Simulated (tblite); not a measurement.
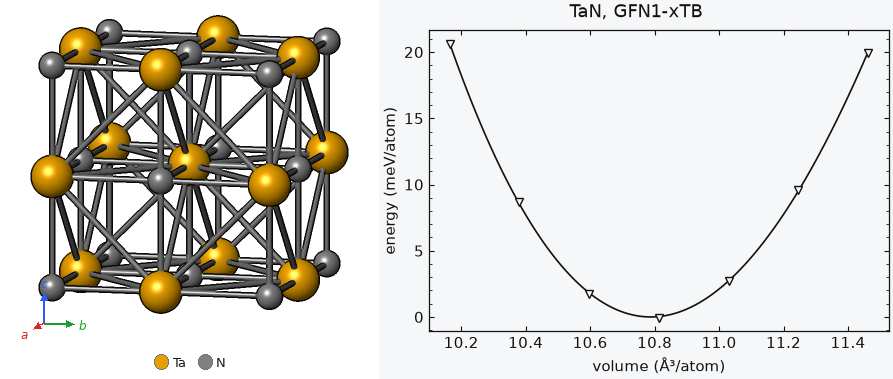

The figure shows the energy against volume for TaN, space group Fm-3m (No. 225). The conventional cell is drawn beside the plot.

Cell as given: a = 3.127 Å, b = 3.127 Å, c = 3.127 Å, α = 60.00°, β = 60.00°, γ = 60.00°; 2 atoms.

How it was computed, with tblite 0.8.0: tight-binding or semiempirical theory, no spin polarisation; energies at scaled volumes of the given cell, shape and fractions fixed, counted from the fit's minimum, third-order Birch-Murnaghan fit. Level: GFN1-xTB.

k mesh 1×1×1; occupations Fermi–Dirac; smearing width 0.05 eV; potentials the method's own minimal valence basis; program settings supercell 4,4,4.

Give the fitted equation-of-state parameters.

A third-order Birch–Murnaghan fit gives V0 = 10.79 Å³/atom, B0 = 167 GPa and B′ = 3.7.

Note: gamma point supercell.

Run times: 8 timed runs behind this took 30 s to 4 min of wall time each (median 35 s), on one thread of Intel Xeon Platinum 8259CL (Skylake/Cascade Lake). The hosts were shared with other jobs.
